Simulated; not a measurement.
# Angle-resolved view of trilayer SnSeS, part 2 of 4

Wanted: the bands by layer, the work function or ionisation potential, and valence spectra of trilayer SnSeS. Spin–orbit coupling is left out of the bands unless a step names it.

DFT, PBEsol, plane-wave PAW, default files, scalar-relativistic.

So far. Step 2 (The crystal that the slab is cut from): The run ends at a pressure of -0.68 GPa, with forces up to 0.045 eV/Å.

## 3. Relaxing the atoms (continued)

Relaxation path:

| step | energy less that of the first step (eV) | largest force component (eV/Å) |
| --- | --- | --- |
| 1 | 0.0000 | 0.1022 |
| 2 | -0.0642 | 0.1504 |
| 3 | -0.1273 | 0.1032 |
| 4 | -0.1779 | 0.0849 |
| 5 | -0.1820 | 0.0498 |
| 6 | -0.2045 | 0.0387 |
| 7 | -0.2050 | 0.0086 |

The run keeps the 6 symmetry operations that it works with, so distortions that break them were not tested.

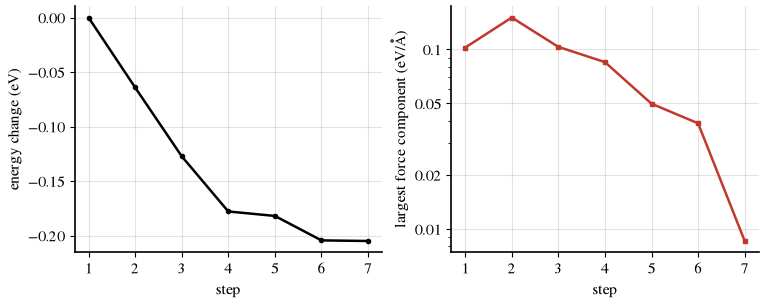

Energy and largest force along the relaxation.

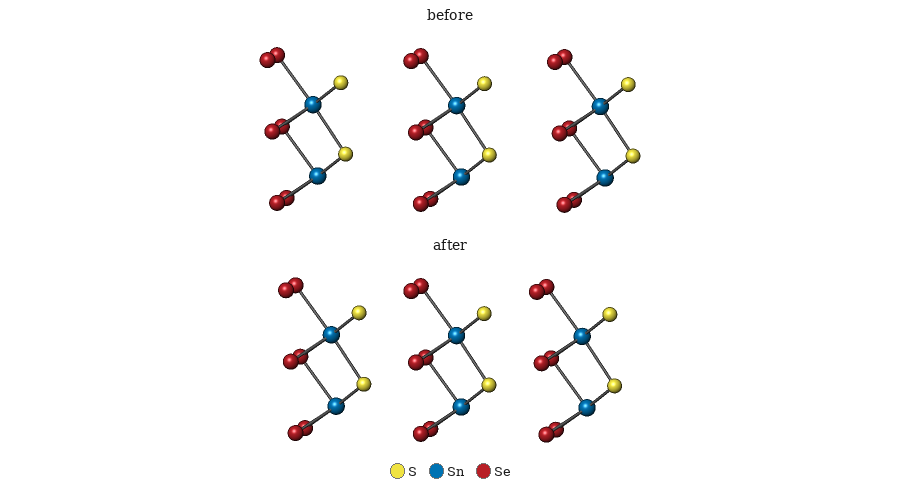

Before and after, at one scale. Bonds to atoms that aren't drawn are left out.

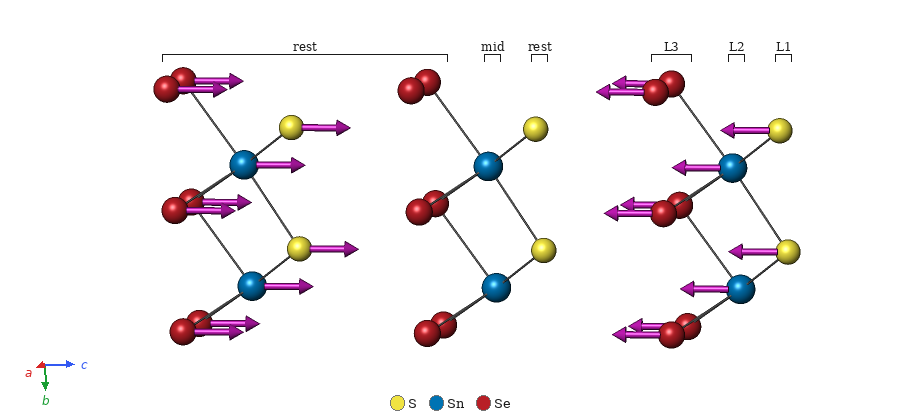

Displacements in the relaxation, exaggerated; the longest in the cell stands for 0.82 Å. Bonds to atoms that aren't drawn are left out. 1×2×1 cells are drawn. Some periodic images of atoms are drawn too.

The atoms that moved most (Å):

| atom | dx | dy | dz | length |
| --- | --- | --- | --- | --- |
| Se9 | 0.000 | 0.000 | 0.819 | 0.819 |
| S1 | 0.000 | 0.000 | -0.815 | 0.815 |
| Sn8 | 0.000 | 0.000 | 0.814 | 0.814 |
| S7 | 0.000 | 0.000 | 0.808 | 0.808 |
| Sn2 | 0.000 | 0.000 | -0.805 | 0.805 |
| Se3 | 0.000 | 0.000 | -0.801 | 0.801 |
| S4 | 0.000 | 0.000 | -0.015 | 0.015 |
| Sn5 | 0.000 | 0.000 | -0.007 | 0.007 |

Final coordinates:

```cif
data_structure
_symmetry_space_group_name_H-M 'P 1'
_symmetry_Int_Tables_number 1
_cell_length_a 3.7602
_cell_length_b 3.7602
_cell_length_c 30.7633
_cell_angle_alpha 90.000
_cell_angle_beta 90.000
_cell_angle_gamma 120.000
_cell_volume 376.69
loop_
_atom_site_label
_atom_site_type_symbol
_atom_site_fract_x
_atom_site_fract_y
_atom_site_fract_z
_atom_site_occupancy
S1 S 0.66667 0.33333 0.72973 1
Sn2 Sn 0.33333 0.66667 0.68308 1
Se3 Se 0.00000 0.00000 0.63151 1
S4 S 0.66667 0.33333 0.54884 1
Sn5 Sn 0.33333 0.66667 0.50215 1
Se6 Se 0.00000 0.00000 0.45071 1
S7 S 0.66667 0.33333 0.36874 1
Sn8 Sn 0.33333 0.66667 0.32197 1
Se9 Se 0.00000 0.00000 0.27041 1
```

Numbers from this step:

- free energy: -36782.3295 eV
- Fermi energy: 2.134 eV
- gap on the k-mesh: 0.7715 eV
- ionisation potential, upper face: 6.387 eV
- upper vacuum level less the lowest empty level (Kohn–Sham affinity): 5.615 eV
- ionisation potential, lower face: 5.806 eV

The relaxation ends 23 meV an atom lower, with a largest force component of 0.0086 eV/Å.

## 4. Bands by layer

This is the main run. States are solved along the surface zone's path and weighed by where they lie along the normal, since photoemission sees the top layers.

input.yaml

```yaml
crystal:
  lattice:
    - [3.7602027099, 0.0, 0.0]
    - [-1.8801013549, 3.2564310701, 0.0]
    - [0.0, 0.0, 30.7632708151]
  atoms:
    - { symbol: S, position: [0.6666666667, 0.3333333333, 0.7297260005] }
    - { symbol: Sn, position: [0.3333333333, 0.6666666667, 0.6830761874] }
    - { symbol: Se, position: [0.0, 0.0, 0.631507233] }
    - { symbol: S, position: [0.6666666667, 0.3333333333, 0.5488419733] }
    - { symbol: Sn, position: [0.3333333333, 0.6666666667, 0.5021452236] }
    - { symbol: Se, position: [0.0, 0.0, 0.450708682] }
    - { symbol: S, position: [0.6666666667, 0.3333333333, 0.3687371113] }
    - { symbol: Sn, position: [0.3333333333, 0.6666666667, 0.3219685126] }
    - { symbol: Se, position: [0.0, 0.0, 0.2704066283] }
kpoints:
  mp_grid: { grid: [12, 12, 1] }
scf:
  occupations: { method: fermi_dirac, width: 0.02 }
  n_extra_bands: 12
hamiltonian:
  xc: pbesol
  pseudopotentials: { kind: paw }
output:
  forces: true
  write_potential: true
  volumetric_format: []
  efg: { contact_densities: true }
  dos:
    projected: true
    de: 0.05
    e_range: [-30, 12]
    method: { smearing: { sigma: 0.12, scheme: gaussian } }
  eigenstates:
    kpoints:
      - [0.33333333, 0.33333333, 0.0]
      - [0.31666667, 0.31666667, 0.0]
      - [0.3, 0.3, 0.0]
      - [0.28333333, 0.28333333, 0.0]
      - [0.26666667, 0.26666667, 0.0]
      - [0.25, 0.25, 0.0]
      # [... 40 more points ...]
      - [0.36666667, 0.26666667, 0.0]
      - [0.35, 0.3, 0.0]
    e_range: [-8.0, 6.0]
    unfold:
      supercell_matrix: [[1, 0, 0], [0, 1, 0], [0, 0, 1]]
      layers:
        axis: 3
        edges: [0.140381, 0.34299, 0.427631, 0.572501, 0.657291, 0.859751]
efield:
  axis: 3
  dipole_correction: true
```

Run with:

```console
dft run input.yaml --threads 4 --pin off --max-ram 8192MiB --backend cpu --events-out ev --progress --plain --runs-dir out
```

Numbers of over 12 decimals in the logs are rounded to 6 here.

Output:

```text
[...]
Sn: output.efg is read without spin–orbit coupling, which moves field gradients at and beside such atoms by some per cent and up to a factor of two; PAW files take it under magnetization.noncollinear and magnetization.spin_orbit
[...]
Crystal: 9 atoms, lattice volume = 376.691 Å³
Basis set: ecut = 420 eV, 7351 PW (Γ), exchange–correlation on 54×54×432 points (8 copies of the dense FFT grid, shifted against one another)
Bands: 66, of which v1, the nominal top of the filled ones, is band 54 counted from 1 (53 counted from 0)
Symmetry: 6 space group operations
[...]
k-points: 19 of 144 (time reversal used)
[...]
SCF iter   1: F=—  HF=-36779.861570 eV  |F-HF|=—  |Δ(HF+E_count)|=         —  Δρ=3.21e-3  dr2=9.32e-2  ethr=1.77e-3  p=-0.047 e·Å  D=-2.27e-2 V/Å  ΔV_dip=0.70 eV  dr2_dipole=1.67e-2  V_vac-E_F(+/−)=5.97/5.27 eV  ⟨swp⟩=9.4  Hψ=5527  notcnv=0  defer=3
[...]
SCF iter  10: F=-36779.837786 eV  HF=-36779.837786 eV  |F-HF|=4.81e-8  |Δ(HF+E_count)|=   3.41e-7  Δρ=2.07e-6  dr2=1.55e-8  ethr=9.26e-11  p=-0.038 e·Å  D=-1.83e-2 V/Å  ΔV_dip=0.56 eV  dr2_dipole=4.23e-11  V_vac-E_F(+/−)=5.96/5.39 eV  ⟨swp⟩=19.2  Hψ=10398  notcnv=0
SCF 1 converged in 10 iterations: F = -36779.837786 eV  dr2 = 1.55e-8
[...]
efield: sawtooth ramp at fractional position 0.9501 (kept from the solve that this one continues, or follows in the run), width 0.1000; the density the first Hamiltonian is built on has a dipole p = -0.038 e·Å; the dipole correction subtracts the counter field D = -1.83e-2 V/Å, which shifts the + side's vacuum level by +0.56 eV against the − side's; the planar-averaged density in the ramp window peaks in size at 6.2e-6 e/Å³
[...]
SCF converged after 10 iterations
Free energy (F): -36779.837786 eV
[...]
Internal energy: -36779.837786 eV  (E = F + TS)
E sigma→0 (E₀):  -36779.837786 eV
Fermi energy:    2.166466 eV
Dipole field:    D = -0.018338 V/Å  (p = -0.038175 e·Å, saw-weighted, corrected)
Work function:   Φ+ = 5.9569 eV   Φ− = 5.3928 eV
[...]
--- Forces (eV/Å), atoms counted from 1 ---
  atom   1  S     -0.00000000     0.00000000     0.06834674
  atom   2  Sn     0.00000000    -0.00000000     0.08942503
  atom   3  Se     0.00000000    -0.00000000     0.01359883
  atom   4  S      0.00000000     0.00000000     0.01360173
  atom   5  Sn    -0.00000000    -0.00000000     0.01289987
  atom   6  Se    -0.00000000    -0.00000000    -0.01271750
  atom   7  S      0.00000000     0.00000000    -0.01877226
  atom   8  Sn    -0.00000000     0.00000000    -0.08107435
  atom   9  Se     0.00000000    -0.00000000    -0.08529550
  max |Σ_I F_I| component: 1.26e-5 eV/Å
--- PAW observables at the nuclei: V_zz in 10²¹ V/m², potentials from the cell's mean, atoms counted from 1 ---
  atom   1  S  V_zz =    -6.735322   η = 0.0000   by run symmetry: allowed
            electrostatic potential = -1628.177909 V   contact ρ = 19704.802718 e/Å³
  atom   2  Sn V_zz =    +0.872891   η = 0.0000   by run symmetry: allowed
            electrostatic potential = -8163.748462 V   contact ρ = 1234535.067408 e/Å³
  atom   3  Se V_zz =    -5.069189   η = 0.0000   by run symmetry: allowed
            electrostatic potential = -4704.281418 V   contact ρ = 262408.683044 e/Å³
  atom   4  S  V_zz =    -5.813200   η = 0.0000   by run symmetry: allowed
            electrostatic potential = -1627.954835 V   contact ρ = 19705.662084 e/Å³
  atom   5  Sn V_zz =    +1.163715   η = 0.0000   by run symmetry: allowed
            electrostatic potential = -8163.631650 V   contact ρ = 1234538.934784 e/Å³
  atom   6  Se V_zz =    -4.749253   η = 0.0000   by run symmetry: allowed
            electrostatic potential = -4704.121681 V   contact ρ = 262408.808371 e/Å³
  atom   7  S  V_zz =    -5.744222   η = 0.0000   by run symmetry: allowed
            electrostatic potential = -1627.848004 V   contact ρ = 19705.682599 e/Å³
  atom   8  Sn V_zz =    +0.869835   η = 0.0000   by run symmetry: allowed
            electrostatic potential = -8163.508865 V   contact ρ = 1234537.260478 e/Å³
  atom   9  Se V_zz =    -6.880377   η = 0.0000   by run symmetry: allowed
            electrostatic potential = -4704.083199 V   contact ρ = 262406.320113 e/Å³
--- Band table (eV; the first three rows and the last of 19) ---
  k-point 0: bands = [... 50 lower, 1.4615, 1.4719, 1.6165, 1.6165, 2.9002, 3.5794, 4.1416, 4.5889, ... 8 higher]
  k-point 1: bands = [... 50 lower, 1.3267, 1.4689, 1.6373, 1.6917, 3.4038, 3.8044, 4.1199, 5.0157, ... 8 higher]
  k-point 2: bands = [... 50 lower, 1.2170, 1.4353, 1.6367, 1.7345, 3.5647, 3.8805, 4.1680, 5.4137, ... 8 higher]
  k-point 18: bands = [... 50 lower, 0.6271, 0.7595, 1.3058, 1.4192, 2.9368, 3.6176, 4.2737, 6.5516, ... 8 higher]
```

Run time: 43 s. Hardware: 4 threads of AMD EPYC 7B13 (Zen 3), shared host; peak memory 1.5 GiB; 2.8 min of CPU time.

Numbers from this step:

| Quantity | Value |
| --- | --- |
| free energy | -36779.8378 eV |
| Fermi energy | 2.166 eV |
| gap on the k-mesh | 0.7095 eV |
| zero of energy | valence-band maximum |
| share of occupied states in no projected shell | 0.0051 of the occupied states in the window |
| ionisation potential, upper face | 6.318 eV |
| upper vacuum level less the lowest empty level (Kohn–Sham affinity) | 5.609 eV |
| ionisation potential, lower face | 5.754 eV |

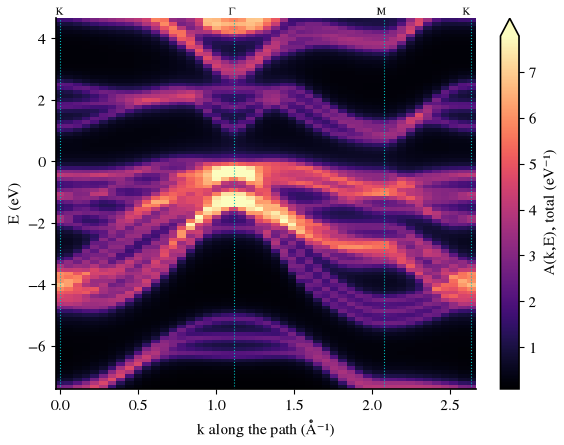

A(k,E), total over k along the path and E. Zero: valence-band maximum.

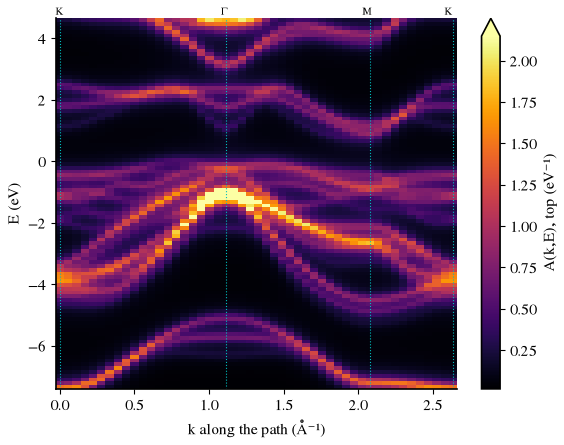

A(k,E), top over k along the path and E. Zero: valence-band maximum.

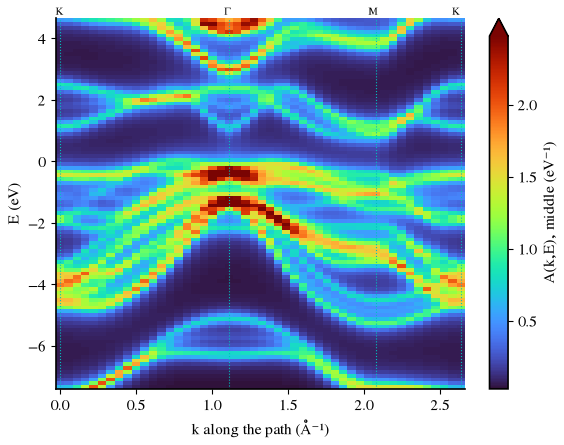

A(k,E), middle over k along the path and E. Zero: valence-band maximum.

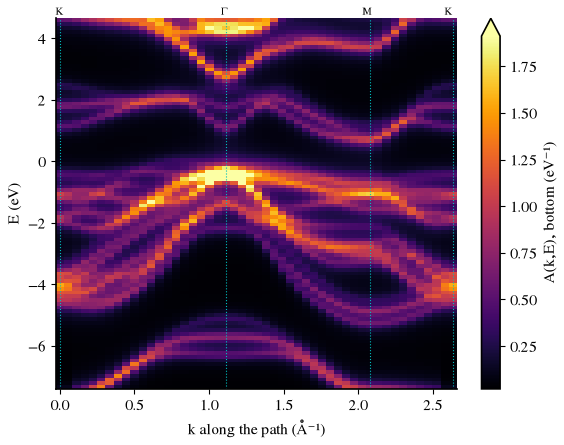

A(k,E), bottom over k along the path and E. Zero: valence-band maximum.

Peaks of A(k,E) at the labelled points: for each region the eleven nearest the zero at most, each over 6 % of that point's highest, and the highest may be left out; weight and spread sum the levels within three half widths or 0.3 eV, so near peaks share levels. Peaks of the spectral function, the first 40 of 114 rows:

| point | weight on | E (eV) | A (1/eV) | weight near the peak | rms spread of levels (eV) |
| --- | --- | --- | --- | --- | --- |
| K | total | -4.04 | 6.724 | 7 | 0.285 |
| K | total | -3.7 | 6.112 | 6 | 0.245 |
| K | total | -1.86 | 3.643 | 2 | 0.08 |
| K | total | -1.12 | 4.004 | 2 | 0.066 |
| K | total | -0.44 | 4.045 | 2 | 0.057 |
| K | total | 1.14 | 2.343 | 1 | 0 |
| K | total | 1.82 | 2.394 | 1 | 0 |
| K | total | 2.46 | 2.324 | 1 | 0 |
| K | top | -3.86 | 1.688 | 1.469 | 0.232 |
| K | top | -3.7 | 1.586 | 1.502 | 0.23 |
| K | top | -1.9 | 0.499 | 0.248 | 0.079 |
| K | top | -1.12 | 1.032 | 0.534 | 0.066 |
| K | top | -0.46 | 0.857 | 0.416 | 0.056 |
| K | top | 1.14 | 0.244 | 0.089 | 0 |
| K | top | 1.82 | 0.646 | 0.281 | 0 |
| K | top | 2.46 | 0.583 | 0.253 | 0 |
| K | middle | -4.5 | 1.667 | 1.158 | 0.186 |
| K | middle | -4.04 | 1.884 | 1.968 | 0.304 |
| K | middle | -3.68 | 1.607 | 1.681 | 0.251 |
| K | middle | -1.86 | 1.201 | 0.685 | 0.08 |
| K | middle | -1.14 | 0.45 | 0.16 | 0.064 |
| K | middle | -0.44 | 1.457 | 0.755 | 0.057 |
| K | middle | 1.14 | 0.889 | 0.399 | 0 |
| K | middle | 1.82 | 0.226 | 0.058 | 0 |
| K | middle | 2.46 | 0.892 | 0.403 | 0 |
| K | bottom | -4.06 | 1.647 | 1.549 | 0.281 |
| K | bottom | -3.7 | 1.187 | 1.146 | 0.215 |
| K | bottom | -1.82 | 0.92 | 0.506 | 0.08 |
| K | bottom | -1.1 | 1.057 | 0.547 | 0.065 |
| K | bottom | -0.42 | 0.459 | 0.199 | 0.055 |
| K | bottom | 1.14 | 0.5 | 0.212 | 0 |
| K | bottom | 1.82 | 0.667 | 0.292 | 0 |
| K | bottom | 2.46 | 0.294 | 0.114 | 0 |
| Γ | total | -5.1 | 2.329 | 1 | 0 |
| Γ | total | -2.16 | 2.682 | 1 | 0 |
| Γ | total | -1.32 | 10.62 | 7 | 0.146 |
| Γ | total | -0.36 | 11.74 | 7 | 0.099 |
| Γ | total | 1.1 | 2.548 | 1 | 0 |
| Γ | total | 1.78 | 2.62 | 1 | 0 |
| Γ | total | 2.34 | 2.83 | 2 | 0.224 |

The DOS has structure finer than the step of the table below, so its rows give means over 2 eV, whole bins alone (the curve runs from -23.3 to 4.34 eV). Peaks (eV: height): total -21.3: 77.9, -11.9: 11.1, -0.5: 10.9; S 3p -2.9: 3.27, -1.6: 3.80, -1.1: 3.72, -0.5: 4.14; Se 4p -2.9: 2.29, -1.6: 3.39, -1.1: 4.68, -0.5: 6.24; Sn 5p -12.2: 1.23, -4.4: 1.42, -2.9: 1.69, 4.1: 3.32; S 3s -11.9: 4.88.

The DOS by E, zero at the valence-band maximum; means over each step; 7 of 8 lines; values in states/eV/cell:

| E (eV) | total | S 3p | Se 4p | Sn 5p | S 3s | Se 4s | Sn 5s |
| --- | --- | --- | --- | --- | --- | --- | --- |
| -22 | 14.0 | 0.0190 | 0.0172 | 0.00388 | 0.0143 | 0.0126 | 4.7e-4 |
| -20 | 1.03 | 8.7e-4 | 8.1e-4 | 2.2e-4 | 3.2e-4 | 3.0e-4 | 2.2e-5 |
| -18 | 0 | 0 | 0 | 0 | 0 | 0 | 0 |
| -16 | 0 | 0 | 0 | 0 | 0 | 0 | 0 |
| -14 | 1.13 | 0.0233 | 0.0279 | 0.139 | 0.318 | 0.390 | 0.231 |
| -12 | 4.87 | 0.0379 | 0.0395 | 0.688 | 1.94 | 1.97 | 0.157 |
| -10 | 0 | 0 | 0 | 0 | 0 | 0 | 0 |
| -8 | 1.30 | 0.259 | 0.220 | 0.00317 | 0.0487 | 0.0467 | 0.718 |
| -6 | 1.90 | 0.389 | 0.366 | 0.0719 | 0.194 | 0.167 | 0.701 |
| -4 | 4.57 | 1.72 | 1.39 | 1.20 | 0.0819 | 0.0837 | 0.0414 |
| -2 | 6.53 | 2.93 | 2.46 | 0.849 | 0.0763 | 0.0676 | 0.0580 |
| 0 | 3.87 | 1.44 | 2.12 | 0.112 | 0.0225 | 0.0168 | 0.0778 |
| 2 | 2.83 | 0.819 | 0.809 | 0.120 | 0.0305 | 0.0116 | 0.915 |

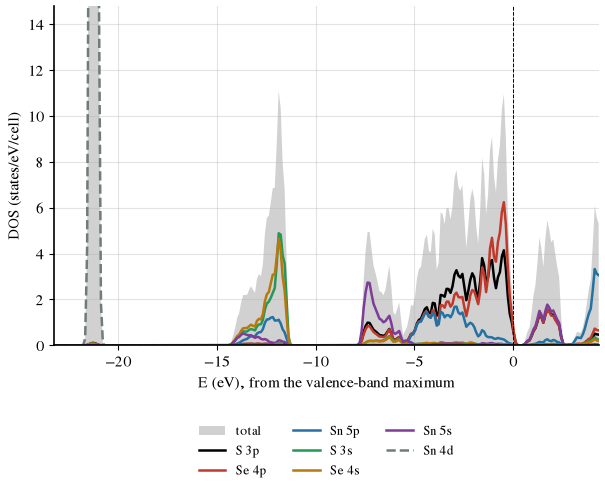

DOS, plotted against E. The peaks of deep states run off the scale.

Simulated valence spectra by photon energy, shown to 13 eV, since a deeper line would dwarf them at some energies; the 100 % can be that line's tail at the edge; this run's widths, added to any smearing of the DOS itself: Gaussian 0.45 eV, Lorentzian 0.05 eV plus 0.05 an eV of depth. Table of intensity by binding energy, zero at the valence-band maximum; values in % of the maximum within 13 eV:

| binding energy (eV) | 21.2 eV | 40.8 eV | 100 eV | 1486.7 eV | 9251.7 eV |
| --- | --- | --- | --- | --- | --- |
| 0 | 32.0 | 28.1 | 31.0 | 23.3 | 7.67 |
| 2 | 55.5 | 49.9 | 77.5 | 43.0 | 17.8 |
| 4 | 37.2 | 37.2 | 43.8 | 33.5 | 17.2 |
| 6 | 9.04 | 21.7 | 23.7 | 24.2 | 25.8 |
| 8 | 2.58 | 6.77 | 7.25 | 9.58 | 10.5 |
| 10 | 0.309 | 8.14 | 6.74 | 8.07 | 6.18 |
| 12 | - | 92.7 | 80.8 | 98.6 | 99.3 |

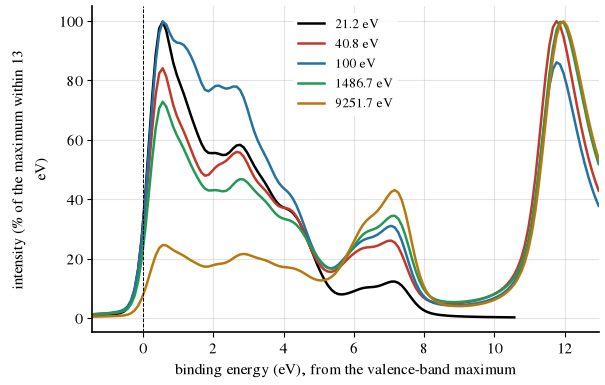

Intensity against binding energy.

Maxima picked by a test of local sharpness, so broad peaks and shoulders can be missing; peaks within 0.45 eV of a curve's cut are left out. Valence peaks, by row:

| photon energy (eV) | binding energy (eV) | height (% of the maximum within 13 eV) | main shell | its share (%) |
| --- | --- | --- | --- | --- |
| 21.2 | 7.139 | 12.34 | Se 4p | 54.72 |
| 21.2 | 2.739 | 58.39 | Se 4p | 44.35 |
| 21.2 | 0.5387 | 100 | Se 4p | 66.82 |
| 40.8 | 21.14 | 789.9 | Sn 4d | 99.85 |
| 40.8 | 11.79 | 100 | S 3s | 76.33 |
| 40.8 | 7.039 | 26.12 | Sn 5s | 31.04 |
| 40.8 | 2.689 | 55.98 | S 3p | 39.85 |
| 40.8 | 0.5387 | 84.29 | Se 4p | 58.71 |
| 100 | 21.14 | 518.4 | Sn 4d | 99.75 |
| 100 | 11.79 | 86.27 | S 3s | 72.42 |
| 100 | 7.039 | 31.04 | S 3p | 45.97 |
| 100 | 2.639 | 78.05 | S 3p | 88.2 |
| 100 | 2.139 | 78.32 | S 3p | 89.54 |
| 100 | 0.5887 | 100 | S 3p | 87.96 |
| 1487 | 21.19 | 830.3 | Sn 4d | 99.86 |
| 1487 | 11.89 | 100 | S 3s | 45.49 |
| 1487 | 7.139 | 34.54 | Sn 5s | 53.11 |
| 1487 | 2.789 | 46.84 | Se 4p | 45.63 |
| 1487 | 0.5387 | 72.81 | Se 4p | 73.77 |
| 9252 | 21.24 | 111 | Sn 4d | 99.09 |
| 9252 | 11.94 | 100 | Se 4s | 63.5 |
| 9252 | 7.139 | 43.07 | Sn 5s | 78.2 |
| 9252 | 2.839 | 21.59 | Se 4p | 35.55 |
| 9252 | 0.5887 | 24.68 | Se 4p | 76.78 |

The planar mean, electrostatic potential oscillates, so the rows of the table below give means over windows of 2.78 Å about each position, cut where the curve ends. Its maxima inside the range that stand out by 2 % of the span (Å: eV): 10.0: -1.22, 12.5: 4.27, 15.4: -1.10, 18.1: 4.46, 21.1: -0.959, 27.9: 6.32. Its minima: 9.1: -4.45, 11.0: -5.41, 14.7: -4.42, 16.5: -5.31, 20.2: -4.23, 22.1: -5.14.

From the valence-band maximum. The planar mean, electrostatic potential by z; means over each step:

| z (Å) | planar mean, electrostatic potential (eV) |
| --- | --- |
| 1.39 | 5.83 |
| 4.17 | 5.75 |
| 6.95 | 3.23 |
| 9.73 | -3.50 |
| 12.51 | -0.0948 |
| 15.29 | -3.44 |
| 18.07 | 0.119 |
| 20.85 | -3.27 |
| 23.63 | 2.88 |
| 26.41 | 6.32 |
| 29.19 | 6.26 |

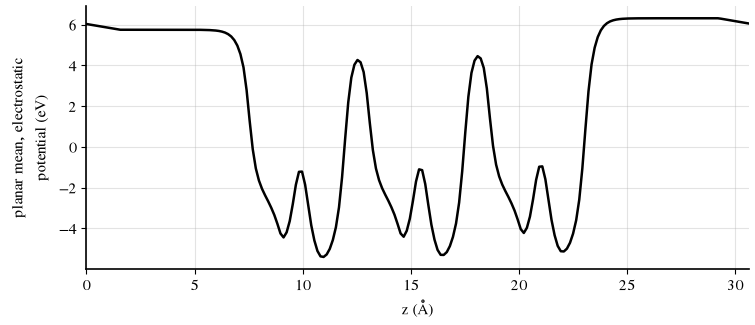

Planar mean, electrostatic potential, plotted against z.

(Continued in part 3 of 4.)

[Logs are printed without paths, hosts, clocks, repeated set-up lines and the standing remarks that a program may print on its own settings, such as how far it seeks lower states.]

[Hosts, paths, dates, database ids (printed as entryN), source tags and the programs' standing remarks are cut or masked in the printed files.]

[Maps of the electrostatic potential energy from the program leave out the sawtooth potential of an applied field or a dipole correction, so their vacuum need not be flat; work functions include it.]
